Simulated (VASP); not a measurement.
**A VASP study of NiTe2 (Melonite) (PBEsol + U): structure first, properties next**

What structure and properties does PBEsol + U give NiTe2 (Melonite), and how near are they to the measured ones? The steps: magnetic order: ferromagnetic, magnetic order: antiferromagnetic, q = (0, 0, 1/2), magnetic order: antiferromagnetic, q = (1/2, 1/2, 1/2), magnetic order: antiferromagnetic, q = (1/2, 1/2, 0), the orders side by side, relaxing cell and atoms (PBEsol + U), second relaxation, density, ELF and potential (PBEsol + U), band structure (PBEsol + U), total and projected DOS (PBEsol + U), zone-centre phonons (PBEsol + U) and bands along the symmetry lines (PBEsol + U + SOC). The start is a cell from a database of measured crystal structures.

Main program and level: VASP 6.6.1; PBEsol, DFT+U (Ni d 5 eV), spin-polarised from a ferromagnetic start (one magnetic atom a cell); plane waves and PAW (Ni, Te), in the first sound run; inputs show where later runs differ.

The experiments to compare with:

For NiTe2, CdI2-type trigonal (1T) (crystals grown from Te solution, 300 K), “Topological Type-II Dirac Fermions Approaching the Fermi Level in a Transition Metal Dichalcogenide NiTe2” (2018, arxiv:1808.07610) gives, by powder XRD, Rietveld: lattice constant a (a from Rietveld refinement) 3.855 ± 0.0009 Å; Raman mode (Eg (tentative assignment)) about 76 cm⁻¹ [tentative assignment: paper says the peak is probably the Eg mode].

The database entry behind the starting cell differs from later determinations by our own check (c about 0.7 % long), so it need not match the best structure at ambient conditions.

## (1) The starting structure

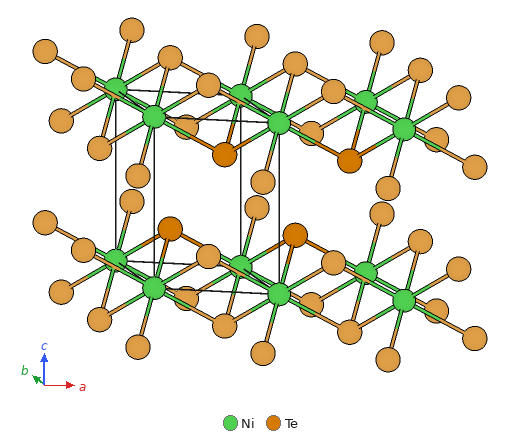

The starting structure, seen slightly off an axis (nickel green, tellurium orange). 2×1×1 cells are drawn. Some periodic images of atoms are drawn too.

## (2) Magnetic order: ferromagnetic

The properties of a magnet depend on its order, so a few collinear patterns are compared first on the cell as listed, beginning with all moments parallel. PBEsol restores the gradient expansion of exchange and is tuned for the cells of solids. A Hubbard U penalises fractional filling of the localised shell, which semilocal functionals favour.

INCAR

```
SYSTEM = NiTe2
PREC = Accurate
ENCUT = 400
EDIFF = 1E-06
NELM = 100
ISMEAR = 0
SIGMA = 0.05
LREAL = .FALSE.
ALGO = Normal
GGA = PS
NBANDS = 19
ISPIN = 2
MAGMOM = 1 0 0
LDAU = .TRUE.
LDAUTYPE = 2
LDAUL = 2 -1
LDAUU = 5 0
LDAUJ = 0 0
LDAUPRINT = 1
LASPH = .TRUE.
LMAXMIX = 4
LORBIT = 11
LWAVE = .FALSE.
LCHARG = .FALSE.
KPAR = 8
ISIF = 2
```

POSCAR

```
NiTe2
1.0
    3.8610000000      0.0000000000      0.0000000000
   -1.9305000000      3.3437240840      0.0000000000
    0.0000000000      0.0000000000      5.2970000000
Ni Te
1 2
Direct
    0.0000000000      0.0000000000      0.0000000000
    0.3333333333      0.6666666667      0.2500000000
    0.6666666667      0.3333333333      0.7500000000
```

KPOINTS

```
Automatic mesh
0
Gamma
7 7 4
0 0 0
```

Potentials, in the order of the species: Ni and Te (PBE family, release 64).

The run is started by

```bash
$ mpirun -np 8 vasp_std
```

The log of the run:

```text
[banner, memory and clock lines left out]
running    8 mpi-ranks, on    1 nodes
 distrk:  each k-point on    1 cores,    8 groups
 distr:  one band on    1 cores,    1 groups

 POSCAR found type information on POSCAR NiTe
 POSCAR found :  2 types and       3 ions
|                                                                             |
|           W    W    AA    RRRRR   N    N  II  N    N   GGGG   !!!           |
|           W    W   A  A   R    R  NN   N  II  NN   N  G    G  !!!           |
|           W    W  A    A  R    R  N N  N  II  N N  N  G       !!!           |
|           W WW W  AAAAAA  RRRRR   N  N N  II  N  N N  G  GGG   !            |
|           WW  WW  A    A  R   R   N   NN  II  N   NN  G    G                |
|           W    W  A    A  R    R  N    N  II  N    N   GGGG   !!!           |
|                                                                             |
|     For optimal performance we recommend to set                             |
|       NCORE = 2 up to number-of-cores-per-socket                            |
|     NCORE specifies how many cores store one orbital (NPAR=cpu/NCORE).      |
|     This setting can greatly improve the performance of VASP for DFT.       |
|     The default, NCORE=1 might be grossly inefficient on modern             |
|     multi-core architectures or massively parallel machines. Do your        |
|     Unfortunately you need to use the default for GW and RPA                |
|     calculations (for HF NCORE is supported but not extensively tested      |
|     yet).                                                                   |
|                                                                             |

|                                                                             |
|               ----> ADVICE to this user running VASP <----                  |
|                                                                             |
|     You enforced a specific xc type in the INCAR file but a different       |
|     [... a line on the potential file left out ...]
|     I HOPE YOU KNOW WHAT YOU ARE DOING!                                     |
|                                                                             |

 LDA part: xc-table for (Slater+PW92), standard interpolation
 POSCAR, INCAR and KPOINTS ok, starting setup
 FFT: planning ... GRIDC
 FFT: planning ... GRID_SOFT
 FFT: planning ... GRID
 WAVECAR not read
 entering main loop
       N       E                     dE             d eps       ncg     rms          rms(c)
DAV:   1     0.102903827588E+03    0.10290E+03   -0.75585E+03  2144   0.852E+02
DAV:   2    -0.395336443734E+01   -0.10686E+03   -0.10241E+03  2261   0.200E+02
DAV:   3    -0.109577694711E+02   -0.70044E+01   -0.68963E+01  2565   0.612E+01
DAV:   4    -0.111017819970E+02   -0.14401E+00   -0.14335E+00  2667   0.828E+00
DAV:   5    -0.111051239502E+02   -0.33420E-02   -0.33416E-02  2524   0.129E+00    0.117E+01
DAV:   6    -0.116069090740E+02   -0.50179E+00   -0.51831E+00  2370   0.422E+01    0.953E+00
DAV:   7    -0.110288251751E+02    0.57808E+00   -0.29775E+00  2612   0.391E+01    0.502E+00
DAV:   8    -0.109994937029E+02    0.29331E-01   -0.40292E-01  2454   0.941E+00    0.157E+00
DAV:   9    -0.110124931779E+02   -0.12999E-01   -0.34161E-02  2862   0.181E+00    0.884E-01
DAV:  10    -0.110151541643E+02   -0.26610E-02   -0.14243E-02  3134   0.154E+00    0.354E-01
DAV:  11    -0.110157868917E+02   -0.63273E-03   -0.53666E-03  3268   0.710E-01    0.110E-01
DAV:  12    -0.110158868043E+02   -0.99913E-04   -0.44317E-04  2674   0.188E-01    0.941E-02
DAV:  13    -0.110159037330E+02   -0.16929E-04   -0.42304E-05  3145   0.801E-02    0.501E-02
DAV:  14    -0.110159484842E+02   -0.44751E-04   -0.22271E-04  3478   0.189E-01    0.230E-02
DAV:  15    -0.110159617991E+02   -0.13315E-04   -0.97782E-05  3317   0.112E-01    0.759E-03
DAV:  16    -0.110159637544E+02   -0.19553E-05   -0.65258E-06  2318   0.184E-02    0.401E-03
DAV:  17    -0.110159640244E+02   -0.26997E-06   -0.60111E-07  1184   0.867E-03
   1 F= -.11015964E+02 E0= -.11015495E+02  d E =-.937136E-03  mag=     0.0000
```

Run time: 32 s. Hardware: 8 MPI ranks of AMD EPYC 7R43, shared host; peak memory 1.6 GiB.

Lines that name or quote the potential files are left out of all logs, and their timing lines are given in words.

Parts of OUTCAR (step 2):

```text
ion  position               nearest neighbor table
   1  0.000  0.000  0.000-   2 2.59   3 2.59   2 2.59   3 2.59   3 2.59   2 2.59
   2  0.333  0.667  0.250-   1 2.59   1 2.59   1 2.59   3 3.46   3 3.46   3 3.46   3 3.46   3 3.46
                             3 3.46
   3  0.667  0.333  0.750-   1 2.59   1 2.59   1 2.59   2 3.46   2 3.46   2 3.46   2 3.46   2 3.46
                             2 3.46

  LATTYP: Found a hexagonal cell.
 ALAT       =     3.8610000000
 C/A-ratio  =     1.3719243719

 Subroutine GETGRP returns: Found 12 space group operations
 (whereof 12 operations were pure point group operations)

The static configuration has the point symmetry D_3d.

 Found     28 irreducible k-points:

   k-points           NKPTS =     28   k-points in BZ     NKDIM =     28   number of bands    NBANDS=     19

   dimension x,y,z NGX =    28 NGY =   28 NGZ =   36
   dimension x,y,z NGXF=    56 NGYF=   56 NGZF=   72

   ENCUT  =  400.0 eV  29.40 Ry    5.42 a.u.   6.30  6.30  8.64*2*pi/ulx,y,z

   NELECT =      22.0000    total number of electrons

 k-points in reciprocal lattice and weights: Automatic mesh
   0.00000000  0.00000000  0.00000000       0.005
   0.14285714  0.00000000  0.00000000       0.031
   0.28571429  0.00000000  0.00000000       0.031
   0.42857143  0.00000000  0.00000000       0.031
   0.14285714  0.14285714  0.00000000       0.031
   0.28571429  0.14285714  0.00000000       0.061
   0.42857143  0.14285714  0.00000000       0.031
   0.28571429  0.28571429  0.00000000       0.031
   0.00000000  0.00000000  0.25000000       0.010
[...]
0.42857143  0.14285714  0.50000000       0.031
   0.28571429  0.28571429  0.50000000       0.031

atom =   1  type =  1  l = 2

 onsite density matrix

spin component  1

  0.8745 -0.0000 -0.0000  0.0796 -0.0000
 -0.0000  0.8249 -0.0000  0.0000  0.0796
 -0.0000 -0.0000  0.9299 -0.0000 -0.0000
  0.0796  0.0000 -0.0000  0.8249  0.0000
 -0.0000  0.0796 -0.0000  0.0000  0.8745

spin component  2

  0.8745 -0.0000 -0.0000  0.0797 -0.0000
 -0.0000  0.8248 -0.0000  0.0000  0.0797
 -0.0000 -0.0000  0.9299 -0.0000 -0.0000
  0.0797  0.0000 -0.0000  0.8248  0.0000
 -0.0000  0.0797 -0.0000  0.0000  0.8745

 occupancies and eigenvectors

  o =  0.7661  v =  0.0000  0.0000  0.0000  0.0000  0.0000  0.0000  0.8055 -0.0000 -0.0000 -0.5926      0.0000  0.0000  0.0000  0.0000  0.0000  0.0000  0.0000  0.0000  0.0000  0.0000
  o =  0.7661  v =  0.0000  0.0000  0.0000  0.0000  0.0000  0.5926  0.0000  0.0000 -0.8055  0.0000      0.0000  0.0000  0.0000  0.0000  0.0000  0.0000  0.0000  0.0000  0.0000  0.0000
  o =  0.7663  v = -0.0000  0.8055 -0.0000  0.0000 -0.5926  0.0000  0.0000  0.0000  0.0000  0.0000      0.0000  0.0000  0.0000  0.0000  0.0000  0.0000  0.0000  0.0000  0.0000  0.0000
  o =  0.7663  v = -0.5926 -0.0000  0.0000  0.8055  0.0000  0.0000  0.0000  0.0000  0.0000  0.0000      0.0000  0.0000  0.0000  0.0000  0.0000  0.0000  0.0000  0.0000  0.0000  0.0000
  o =  0.9299  v = -0.0000 -0.0000 -1.0000 -0.0000 -0.0000  0.0000  0.0000  0.0000  0.0000  0.0000      0.0000  0.0000  0.0000  0.0000  0.0000  0.0000  0.0000  0.0000  0.0000  0.0000
  o =  0.9299  v =  0.0000  0.0000  0.0000  0.0000  0.0000  0.0000 -0.0000 -1.0000 -0.0000 -0.0000      0.0000  0.0000  0.0000  0.0000  0.0000  0.0000  0.0000  0.0000  0.0000  0.0000
  o =  0.9331  v = -0.0000 -0.5926  0.0000 -0.0000 -0.8055  0.0000  0.0000  0.0000  0.0000  0.0000      0.0000  0.0000  0.0000  0.0000  0.0000  0.0000  0.0000  0.0000  0.0000  0.0000
  o =  0.9331  v =  0.8055 -0.0000  0.0000  0.5926 -0.0000  0.0000  0.0000  0.0000  0.0000  0.0000      0.0000  0.0000  0.0000  0.0000  0.0000  0.0000  0.0000  0.0000  0.0000  0.0000
  o =  0.9331  v =  0.0000  0.0000  0.0000  0.0000  0.0000  0.0000  0.5926 -0.0000  0.0000  0.8055      0.0000  0.0000  0.0000  0.0000  0.0000  0.0000  0.0000  0.0000  0.0000  0.0000
  o =  0.9331  v =  0.0000  0.0000  0.0000  0.0000  0.0000 -0.8055  0.0000  0.0000 -0.5926  0.0000      0.0000  0.0000  0.0000  0.0000  0.0000  0.0000  0.0000  0.0000  0.0000  0.0000

 average (electrostatic) potential at core
       1 -82.3083       2 -86.8700       3 -86.8700

 E-fermi :   7.7662

 spin component 1
 k-point     1 :       0.0000    0.0000    0.0000
  band No.  band energies     occupation
    ...
      4       3.9579      1.00000
      5       3.9579      1.00000
      6       4.9635      1.00000
      7       4.9635      1.00000
      8       5.3713      1.00000
      9       8.2375      0.00000
     10       8.2375      0.00000
     11       8.6803      0.00000
     12       8.6803      0.00000
     13      10.1606      0.00000
    ...

 k-point     2 :       0.1429    0.0000    0.0000
  band No.  band energies     occupation
    ...
      6       4.8936      1.00000
      7       4.9176      1.00000
      8       5.3043      1.00000
      9       6.5410      1.00000
     10       7.2664      1.00000
     11       8.1933      0.00000
     12       9.3756      0.00000
     13       9.8721      0.00000
     14      12.4425      0.00000
     15      13.5909      0.00000
    ...

 k-point     3 :       0.2857    0.0000    0.0000
  band No.  band energies     occupation
    ...
      7       4.7439      1.00000
      8       5.0366      1.00000
      9       5.4661      1.00000
     10       6.1949      1.00000
     11       6.8808      1.00000
     12       8.9016      0.00000
     13       9.7281      0.00000
     14      11.6110      0.00000
     15      14.2657      0.00000
     16      14.4093      0.00000
    ...

 k-point     4 :       0.4286    0.0000    0.0000
  band No.  band energies     occupation
    ...
      7       4.7367      1.00000
      8       4.7676      1.00000
      9       5.1650      1.00000
     10       5.3503      1.00000
     11       5.8557      1.00000
     12       7.8546      0.00623
     13       9.7919      0.00000
     14      11.0979      0.00000
     15      13.7360      0.00000
     16      13.7943      0.00000
    ...

 k-point     5 :       0.1429    0.1429    0.0000
  band No.  band energies     occupation
    ...
      6       4.5199      1.00000
      7       4.9266      1.00000
      8       5.0905      1.00000
      9       5.6519      1.00000
     10       5.8795      1.00000
     11       8.3737      0.00000
     12       8.5374      0.00000
     13       9.4376      0.00000
     14      12.7604      0.00000
     15      13.2888      0.00000
    ...

 k-point     6 :       0.2857    0.1429    0.0000
  band No.  band energies     occupation
    ...
      7       4.8372      1.00000
      8       5.0339      1.00000
      9       5.1936      1.00000
     10       5.3059      1.00000
     11       6.9626      1.00000
     12       8.0868      0.00000
     13       8.8626      0.00000
     14      11.9906      0.00000
     15      12.7749      0.00000
     16      14.9679      0.00000
    ...

  Total       -2.3275409     -2.3275409     -2.0599174      0.0000000      0.0000000     -0.0000000
  in kB      -54.5315305    -54.5315305    -48.2614287      0.0000000      0.0000000     -0.0000000
  external PRESSURE =     -52.4414966 kB  Pullay stress =       0.0000000 kB

  energy-cutoff  :      400.00
  volume of cell :       68.38
      direct lattice vectors                 reciprocal lattice vectors
     3.861000000  0.000000000  0.000000000     0.259000259  0.149533869  0.000000000
    -1.930500000  3.343724084  0.000000000     0.000000000  0.299067739  0.000000000
     0.000000000  0.000000000  5.297000000     0.000000000  0.000000000  0.188786105

 POSITION                                       TOTAL-FORCE (eV/Angst)
 -----------------------------------------------------------------------------------
      0.00000      0.00000      0.00000        -0.000000      0.000000      0.000000
     -0.00000      2.22915      1.32425        -0.000000      0.000000     -0.404037
      1.93050      1.11457      3.97275         0.000000     -0.000000      0.404037
 -----------------------------------------------------------------------------------
    total drift:                               -0.000000     -0.000000     -0.000000

  FREE ENERGIE OF THE ION-ELECTRON SYSTEM (eV)
  ---------------------------------------------------
  free  energy   TOTEN  =       -11.0159640244 eV

  energy  without entropy=      -11.0150268883  energy(sigma->0) =      -11.01549546

 total charge
# of ion       s       p       d       tot
------------------------------------------
    1        0.412   0.462   8.625   9.499
    2        1.405   1.839   0.056   3.301
    3        1.405   1.839   0.056   3.301
--------------------------------------------------
tot          3.223   4.140   8.738  16.100

 magnetization (x)
# of ion       s       p       d       tot
------------------------------------------
    1        0.000  -0.000   0.000   0.000
    2       -0.000  -0.000  -0.000  -0.000
    3       -0.000  -0.000  -0.000  -0.000
--------------------------------------------------
tot         -0.000  -0.000   0.000   0.000

[... 6 further parts left out ...]
```

The k-mesh is coarse for a metal. A U on the itinerant d states of such a compound is hard to justify; it moves the bands at the Fermi level. The PAW data sets were made with PBE, which is usual practice but a small mismatch for other functionals. At this level the cell is under a tension of 5.2 GPa, so at these settings it is away from equilibrium.

Numbers from this step:

* SCF cycles: 17
* electrons: 22
* bands: 19
* irreducible k-points: 28
* symmetry operations: 12
* free energy (TOTEN): -11.02 eV
* energy at zero smearing: -11.02 eV
* Fermi energy: 7.766 eV
* pressure: -5.244 GPa
* metallic: yes

The spin moment in the PAW sphere vanishes on all atoms.

Force by atom:

```tsv
atom	x (eV/Å)	y (eV/Å)	z (eV/Å)	size
Ni1	0.000	0.000	0.000	0.000
Te2	0.000	0.000	-0.404	0.404
Te3	0.000	0.000	0.404	0.404
```

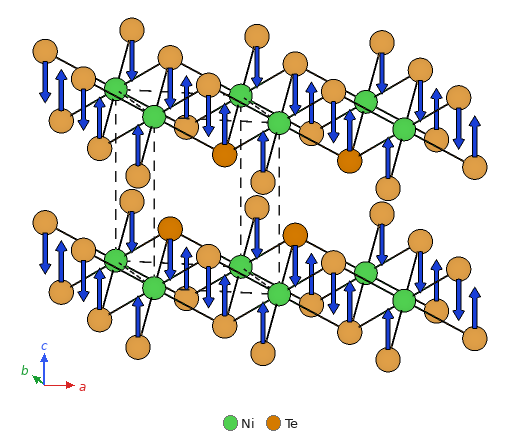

Force as arrows, the longest 0.404 eV/Å. 2×1×1 cells are drawn. Some periodic images of atoms are drawn too.

The moments fall under 0.1 μB, and the mesh shows no gap.

(Part 1 of 9 ends here.)

[Lines on the potential files, build, host, timing and source positions are cut from VASP's logs without a mark.]

[Logs are printed without paths, hosts, clocks, repeated set-up lines and the standing remarks that a program may print on its own settings, such as how far it seeks lower states.]

[Hosts, paths, dates, database ids (printed as entryN), source tags and the programs' standing remarks are cut or masked in the printed files.]

[A measured line is paired with the nearest computed mode of its activity, which favours agreement.]

[In band tables of VASP the shares of atoms and orbitals are scaled to a sum of 1 inside the atoms' spheres.]
